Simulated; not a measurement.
**Geometry relaxation, with input and output: RuAs (part 1 of 3)**

System: RuAs (8 atoms in the cell).
Method: DFT r2SCAN, scalar-relativistic, plane waves, PAW, spin-polarised.

The structure derives from a Materials Project entry. Figures and captions count atoms from 1; the log counts them from 0 in places.

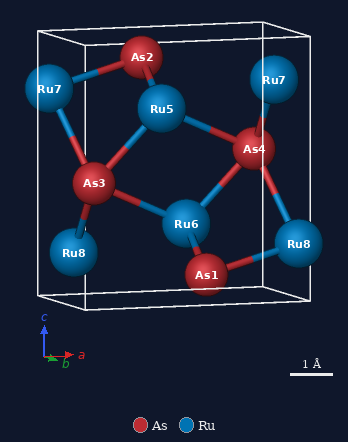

Figure 1. The structure as given in the input (ball-and-stick view of the cell of the calculation, seen at an oblique angle; atoms are numbered from 1 in the order of the input).

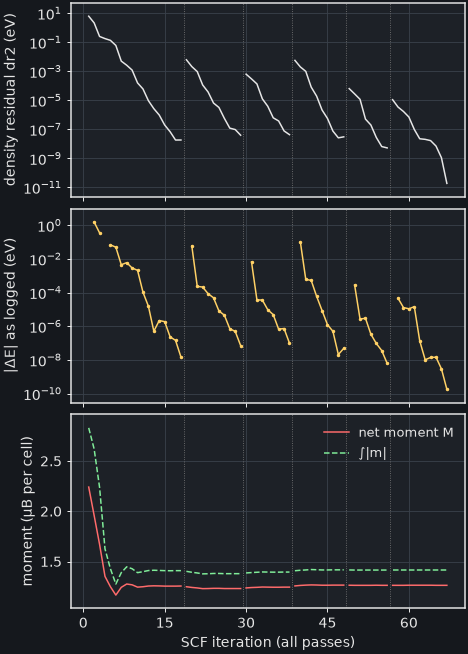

Figure 2. Convergence of the self-consistent field: density residual dr2, size of the energy change and magnetic moment against the SCF iteration. The dotted lines part the SCF passes of the relaxation: geometry steps, rejected trials and re-solves on a re-selected basis. The 6 passes take 8 to 18 iterations each, 67 in all. The net moment goes from 2.2 to 1.3 μB per cell.

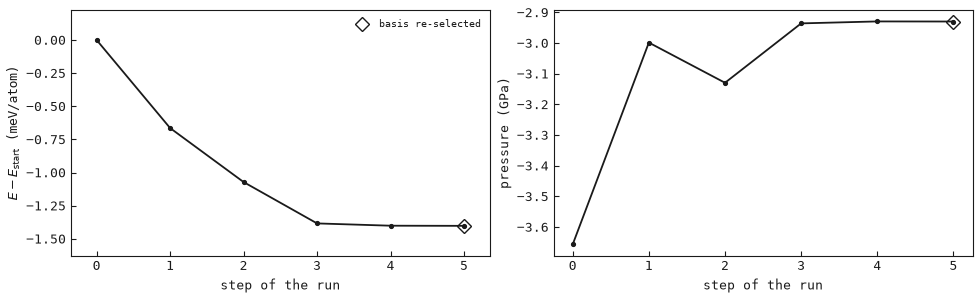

Figure 3. Progress of the relaxation, step by step (the first geometry is step 0 here and step 1 in the log).

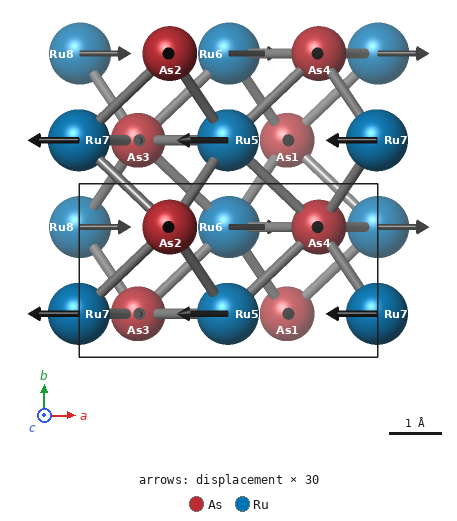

Figure 4. The starting structure with the displacements (without the part carried along by the change of the cell) as black arrows, magnified 30 times (ball-and-stick view of the cell of the calculation, repeated 1 × 2 × 1, along the c axis). The largest moves relative to the cell, 0.034 Å, are those of Ru5, Ru6, Ru7 and Ru8. Largest moves by element: Ru 0.034 Å, As 0.009 Å. The drawn cell changes at constant volume: a 5.760 → 5.759 Å (0.0 %), b 3.353 → 3.363 Å (+0.3 %), c 6.413 → 6.395 Å (−0.3 %). Distances before and after: As1–Ru8 2.578 → 2.601 Å, As1–Ru6 2.488 → 2.466 Å, As1–Ru7 2.464 → 2.447 Å, As1–Ru5 2.609 → 2.620 Å. The space group stays Pnma (No. 62). Over 4 geometry steps the energy falls by 1.4 meV per atom. The largest force component goes from 0.11 to 0.018 eV/Å. Pressure: −3.66 GPa at the start and −2.93 GPa at the end. A last SCF at the same geometry on a re-selected plane-wave basis shifts the energy by next to nothing (0.0 meV per atom). (Atoms are counted from 1 in the order of the input.)

The input that produced these results follows, with the program's output.

## The input
```yaml
crystal:
  lattice:
    - [5.7601177945, 0.0, 0.0]
    - [0.0, 3.3526138656, 0.0]
    - [0.0, 0.0, 6.413242127]
  atoms:
    - { symbol: As, position: [0.6968117012, 0.25, 0.0691619921] }
    - { symbol: As, position: [0.3031882988, 0.75, 0.9308380079] }
    - { symbol: As, position: [0.1968117012, 0.25, 0.4308380079] }
    - { symbol: As, position: [0.8031882988, 0.75, 0.5691619921] }
    - { symbol: Ru, position: [0.4978952089, 0.25, 0.7037438252], spin: 1.0 }
    - { symbol: Ru, position: [0.5021047911, 0.75, 0.2962561748], spin: 1.0 }
    - { symbol: Ru, position: [0.9978952089, 0.25, 0.7962561748], spin: 1.0 }
    - { symbol: Ru, position: [0.0021047911, 0.75, 0.2037438252], spin: 1.0 }
basis:
  ecutwfc: 500
  ecutrho_ratio: 4
kpoints:
  mp_grid: { grid: [6, 10, 6] }
hamiltonian:
  xc: r2scan
scf:
  occupations: { method: gaussian, width: 0.05 }
output:
  forces: true
  stress: true
  eigenvalues: true
  populations: true
magnetization:
  spin_polarized: true
relax:
  f_tol: 0.02
  max_steps: 40
  cell: { stress_tol: 0.2, fix: [volume] }
```

Launch command:
```bash
dft run input.yaml --threads 4 --pin off --max-ram 10240MiB --backend cpu --events-out ev --progress --plain --runs-dir out
```

## The program's output
```
Engine: dft, aarch64-unknown-linux-gnu
Pseudopotentials: kind: paw
Pseudopotential: As, paw, valence charge 15, recommended cutoff 500 eV (meta_gga), As.paw
Pseudopotential: Ru, paw, valence charge 16, recommended cutoff 500 eV (meta_gga), Ru.paw
Functional definition: r2SCAN
  parameter k0 = 0.174
  parameter k1 = 0.065
  parameter a1 = 4.9479
  exchange = r2scan_x(k0 = k0, k1 = k1, a1 = a1)
  correlation = r2scan_c
Crystal: 8 atoms, lattice volume = 123.849 Å³
Basis set: ecut = 500 eV, 3115 PW (Γ), exchange–correlation on 180×100×192 points (64 copies of the dense FFT grid, shifted against one another)
Bands: 77, of which v1, the nominal top of the filled ones, is band 62 counted from 1 (61 counted from 0)
Symmetry: 8 space group operations
Space group: Pnma (ITA 62), of the structure as read, at distance tolerance 5.0e-5 Å
Magnetic group: BNS 62.441 (UNI 539), of the structure as read, at distance tolerance 5.0e-5 Å
k-points: 96 of 360
Non-local potential: As, projectors of the file, l = 0: 2, l = 1: 2, l = 2: 3, l = 3: 1
Non-local potential: Ru, projectors of the file, l = 0: 3, l = 1: 2, l = 2: 2, l = 3: 1
PAW form: soft (Blöchl's): semilocal exchange-correlation on the pseudo side does not see the compensation charge
PAW frozen core: As, regenerated for the run's functional (the file was generated under x = pbe(κ = 0.804, μ = 0.2195149727645171), c = pbe(β = 0.06672455060314922))
PAW frozen core: Ru, regenerated for the run's functional (the file was generated under x = pbe(κ = 0.804, μ = 0.2195149727645171), c = pbe(β = 0.06672455060314922))
PAW one-centre angular grid: As, 590 points (default); XC on 160 Gauss nodes
PAW one-centre angular grid: Ru, 590 points (default); XC on 160 Gauss nodes
Initial density: superposition of atomic densities (chi_scale 0.1, normalization cell)
Starting moments: Σ|m| = 4 μB on 4 of 8 sites
Initial wavefunctions: pseudopotential atomic-orbital guess
Functional: x = r2scan, c = r2scan; τ floored in thin density (d = 2e-4 eV/Å³)
SCF iter   1: F=—  HF=-43024.989882 eV  |F-HF|=—  |Δ(HF+E_count)|=         —  Δρ=4.32e-2 (↑4.32e-2 ↓3.29e-2)  dr2=6.33e0  dr2_τ=8.32e-2  dr2_m=2.17e-1  M=2.241 μB ∫|m|=2.830 μB  β_m=0.68  ethr=3.10e-3  ⟨swp⟩=6.0  Hψ=48922  notcnv=0  defer=29
Mixer restart at iter 1: flushing history
preconditioner: auto → Kerker (q_TF=auto, 2.729 Å⁻¹)  [metal: Δε(μ)=0.003 eV  Ē_g=9.001 eV  σ=0.050 eV  W_gap=0.03  n_scr=42 (ndim 8)  ℏωp=24.1 eV  f_vac=0.000  D(μ)=5.03/eV (n_scr^D=38)]
spin=Collinear: Kerker preconditioning applied to the charge; magnetization (m = ρ↑ − ρ↓) channel mixes plain (no charge-response kernel on spin).
SCF iter   2: F=—  HF=-43023.417476 eV  |F-HF|=—  |Δ(HF+E_count)|=    1.57e0  Δρ=2.63e-2 (↑2.63e-2 ↓2.20e-2)  dr2=2.19e0  dr2_τ=1.79e-2  dr2_m=6.25e-2  M=1.958 μB ∫|m|=2.620 μB  β_m=1.00  ethr=3.10e-3  ⟨swp⟩=2.0  Hψ=18732  notcnv=0  defer=1437  κ⁻¹=1.0e0(r=1)
SCF iter   3: F=—  HF=-43023.059637 eV  |F-HF|=—  |Δ(HF+E_count)|=   3.58e-1  Δρ=1.01e-2 (↑9.89e-3 ↓1.01e-2)  dr2=2.54e-1  dr2_τ=3.63e-3  dr2_m=1.90e-3  M=1.671 μB ∫|m|=2.239 μB  β_m=1.00  ethr=1.77e-3  ⟨swp⟩=2.0  Hψ=19526  notcnv=0  defer=1437  κ⁻¹=3.6e-2(r=2)
SCF iter   4: F=—  HF=-43023.390544 eV  |F-HF|=—  |Δ(HF+E_count)|=         —  Δρ=9.53e-3 (↑8.68e-3 ↓9.53e-3)  dr2=1.81e-1  dr2_τ=4.65e-3  dr2_m=2.93e-2  M=1.352 μB ∫|m|=1.626 μB  β_m=1.00  ethr=2.05e-4  ⟨swp⟩=2.0  Hψ=18263  notcnv=0  defer=1494
Mixer restart at iter 4: flushing history
SCF iter   5: F=—  HF=-43023.459793 eV  |F-HF|=—  |Δ(HF+E_count)|=   6.92e-2  Δρ=6.58e-3 (↑6.11e-3 ↓6.58e-3)  dr2=1.37e-1  dr2_τ=1.27e-3  dr2_m=4.26e-3  M=1.249 μB ∫|m|=1.428 μB  β_m=1.00  ethr=1.46e-4  ⟨swp⟩=1.6  Hψ=15426  notcnv=0  defer=1497  κ⁻¹=1.0e0(r=1)
SCF iter   6: F=—  HF=-43023.509943 eV  |F-HF|=—  |Δ(HF+E_count)|=   5.02e-2  Δρ=3.67e-3 (↑3.67e-3 ↓2.96e-3)  dr2=6.10e-2  dr2_τ=2.51e-4  dr2_m=1.30e-3  M=1.166 μB ∫|m|=1.276 μB  β_m=1.00  ethr=1.10e-4  ⟨swp⟩=2.0  Hψ=17894  notcnv=0  defer=1497  κ⁻¹=5.3e-2(r=2)
SCF iter   7: F=—  HF=-43023.505379 eV  |F-HF|=—  |Δ(HF+E_count)|=   4.56e-3  Δρ=1.67e-3 (↑1.67e-3 ↓1.43e-3)  dr2=5.07e-3  dr2_τ=1.56e-4  dr2_m=8.35e-4  M=1.243 μB ∫|m|=1.389 μB  β_m=1.00  ethr=4.92e-5  ⟨swp⟩=2.0  Hψ=20462  notcnv=0  defer=1497  κ⁻¹=4.9e-3(r=3)
SCF iter   8: F=—  HF=-43023.511424 eV  |F-HF|=—  |Δ(HF+E_count)|=   6.04e-3  Δρ=9.94e-4 (↑9.12e-4 ↓9.94e-4)  dr2=2.65e-3  dr2_τ=4.65e-5  dr2_m=6.15e-5  M=1.276 μB ∫|m|=1.447 μB  β_m=1.00  ethr=4.09e-6  ⟨swp⟩=2.0  Hψ=26692  notcnv=0  defer=1491  κ⁻¹=2.6e-3(r=4)
SCF iter   9: F=—  HF=-43023.514347 eV  |F-HF|=—  |Δ(HF+E_count)|=   2.92e-3  Δρ=5.82e-4 (↑5.82e-4 ↓5.36e-4)  dr2=1.22e-3  dr2_τ=1.07e-5  dr2_m=8.77e-6  M=1.268 μB ∫|m|=1.428 μB  β_m=1.00  ethr=2.14e-6  ⟨swp⟩=2.4  Hψ=26393  notcnv=0  defer=1491  κ⁻¹=1.8e-3(r=5)
SCF iter  10: F=—  HF=-43023.516464 eV  |F-HF|=—  |Δ(HF+E_count)|=   2.12e-3  Δρ=3.29e-4 (↑1.98e-4 ↓3.29e-4)  dr2=1.60e-4  dr2_τ=4.25e-6  dr2_m=4.03e-5  M=1.245 μB ∫|m|=1.389 μB  β_m=1.00  ethr=9.84e-7  ⟨swp⟩=2.0  Hψ=26363  notcnv=0  defer=1511  κ⁻¹=4.3e-4(r=6)
SCF iter  11: F=—  HF=-43023.516570 eV  |F-HF|=—  |Δ(HF+E_count)|=   1.06e-4  Δρ=1.49e-4 (↑1.49e-4 ↓1.47e-4)  dr2=6.12e-5  dr2_τ=8.50e-7  dr2_m=4.19e-6  M=1.249 μB ∫|m|=1.399 μB  β_m=1.00  ethr=1.29e-7  ⟨swp⟩=2.0  Hψ=26329  notcnv=0  defer=1509  κ⁻¹=8.0e-5(r=7)
SCF iter  12: F=—  HF=-43023.516586 eV  |F-HF|=—  |Δ(HF+E_count)|=   1.56e-5  Δρ=6.45e-5 (↑6.37e-5 ↓6.45e-5)  dr2=9.51e-6  dr2_τ=2.39e-7  dr2_m=2.09e-6  M=1.256 μB ∫|m|=1.410 μB  β_m=1.00  ethr=4.94e-8  ⟨swp⟩=2.0  Hψ=26752  notcnv=0  defer=1509  κ⁻¹=1.8e-5(r=8)
SCF iter  13: F=—  HF=-43023.516585 eV  |F-HF|=—  |Δ(HF+E_count)|=   5.10e-7  Δρ=3.96e-5 (↑3.96e-5 ↓3.64e-5)  dr2=2.69e-6  dr2_τ=6.07e-8  dr2_m=5.44e-7  M=1.258 μB ∫|m|=1.413 μB  β_m=1.00  ethr=7.67e-9  ⟨swp⟩=2.0  Hψ=26723  notcnv=0  defer=1509  κ⁻¹=7.6e-6(r=8)
SCF iter  14: F=—  HF=-43023.516583 eV  |F-HF|=—  |Δ(HF+E_count)|=   2.20e-6  Δρ=2.17e-5 (↑2.05e-5 ↓2.17e-5)  dr2=9.72e-7  dr2_τ=2.55e-8  dr2_m=2.01e-7  M=1.257 μB ∫|m|=1.411 μB  β_m=1.00  ethr=2.17e-9  ⟨swp⟩=2.0  Hψ=26705  notcnv=0  defer=1509  κ⁻¹=4.8e-6(r=8)
SCF iter  15: F=—  HF=-43023.516585 eV  |F-HF|=—  |Δ(HF+E_count)|=   1.89e-6  Δρ=1.23e-5 (↑7.62e-6 ↓1.23e-5)  dr2=2.01e-7  dr2_τ=5.68e-9  dr2_m=6.74e-8  M=1.255 μB ∫|m|=1.409 μB  β_m=1.00  ethr=7.84e-10  ⟨swp⟩=2.0  Hψ=26712  notcnv=0  defer=1509  κ⁻¹=2.1e-5(r=8)
SCF iter  16: F=—  HF=-43023.516585 eV  |F-HF|=—  |Δ(HF+E_count)|=   2.36e-7  Δρ=5.32e-6 (↑4.97e-6 ↓5.32e-6)  dr2=6.92e-8  dr2_τ=6.24e-10  dr2_m=3.60e-9  M=1.255 μB ∫|m|=1.408 μB  β_m=1.00  ethr=1.62e-10  ⟨swp⟩=2.0  Hψ=26704  notcnv=0  defer=1509  κ⁻¹=1.5e-5(r=8)
SCF iter  17: F=—  HF=-43023.516584 eV  |F-HF|=—  |Δ(HF+E_count)|=   1.46e-7  Δρ=2.83e-6 (↑2.83e-6 ↓2.17e-6)  dr2=1.85e-8  dr2_τ=2.18e-10  dr2_m=7.49e-10  M=1.255 μB ∫|m|=1.409 μB  β_m=1.00  ethr=5.58e-11  ⟨swp⟩=2.0  Hψ=26717  notcnv=0  defer=1509  κ⁻¹=4.8e-6(r=8)
SCF iter  18: F=-43023.516584 eV  HF=-43023.516584 eV  |F-HF|=1.69e-9  |Δ(HF+E_count)|=   1.47e-8  Δρ=2.51e-6 (↑2.51e-6 ↓1.56e-6)  dr2=1.86e-8  dr2_τ=2.86e-10  dr2_m=5.55e-10  M=1.256 μB ∫|m|=1.409 μB  ethr=1.49e-11  ⟨swp⟩=8.2  Hψ=59149  notcnv=0
SCF 1 converged in 18 iterations: F = -43023.516584 eV  dr2 = 1.86e-8
  greatest PAW one-centre occupation: 0.999 electrons in one spin orbital (limit 2), on the Ru atom at site 7 (counted from 0), in its partial waves of l = 1
relax step   1: F+E_penalty+E_count = -43023.51658441 eV  Δ(F+E_penalty+E_count) = +0.000e0 eV  max|allowed force component| = 1.107e-1 eV/Å  Δτ_max = 0.0000 Å  P = -3.657 GPa  Ω = 123.849 Å³  fix = [volume]  reactions: volume -3.657 GPa  (18 SCF iters, dr2 threshold 1.00e-7 eV, accepted)
Initial density: handed on by an earlier stage of this run
Starting moments: Σ|m| = 4 μB on 4 of 8 sites; this step starts from the density that it was given
Initial wavefunctions: those handed on with the density
iter 1 solved again at ethr=4.78e-6 eV; its pass at ethr=3.10e-3 eV (dr2=5.93e-3 eV) is discarded
```

Timing: the r2SCAN fixed-volume relaxation behind this (8 atoms in its input) took 11 min (wall time) on 4 threads of Arm Neoverse V1, with a peak memory of 1.9 GiB. The host was shared, so the time is rough. The program was a development build.
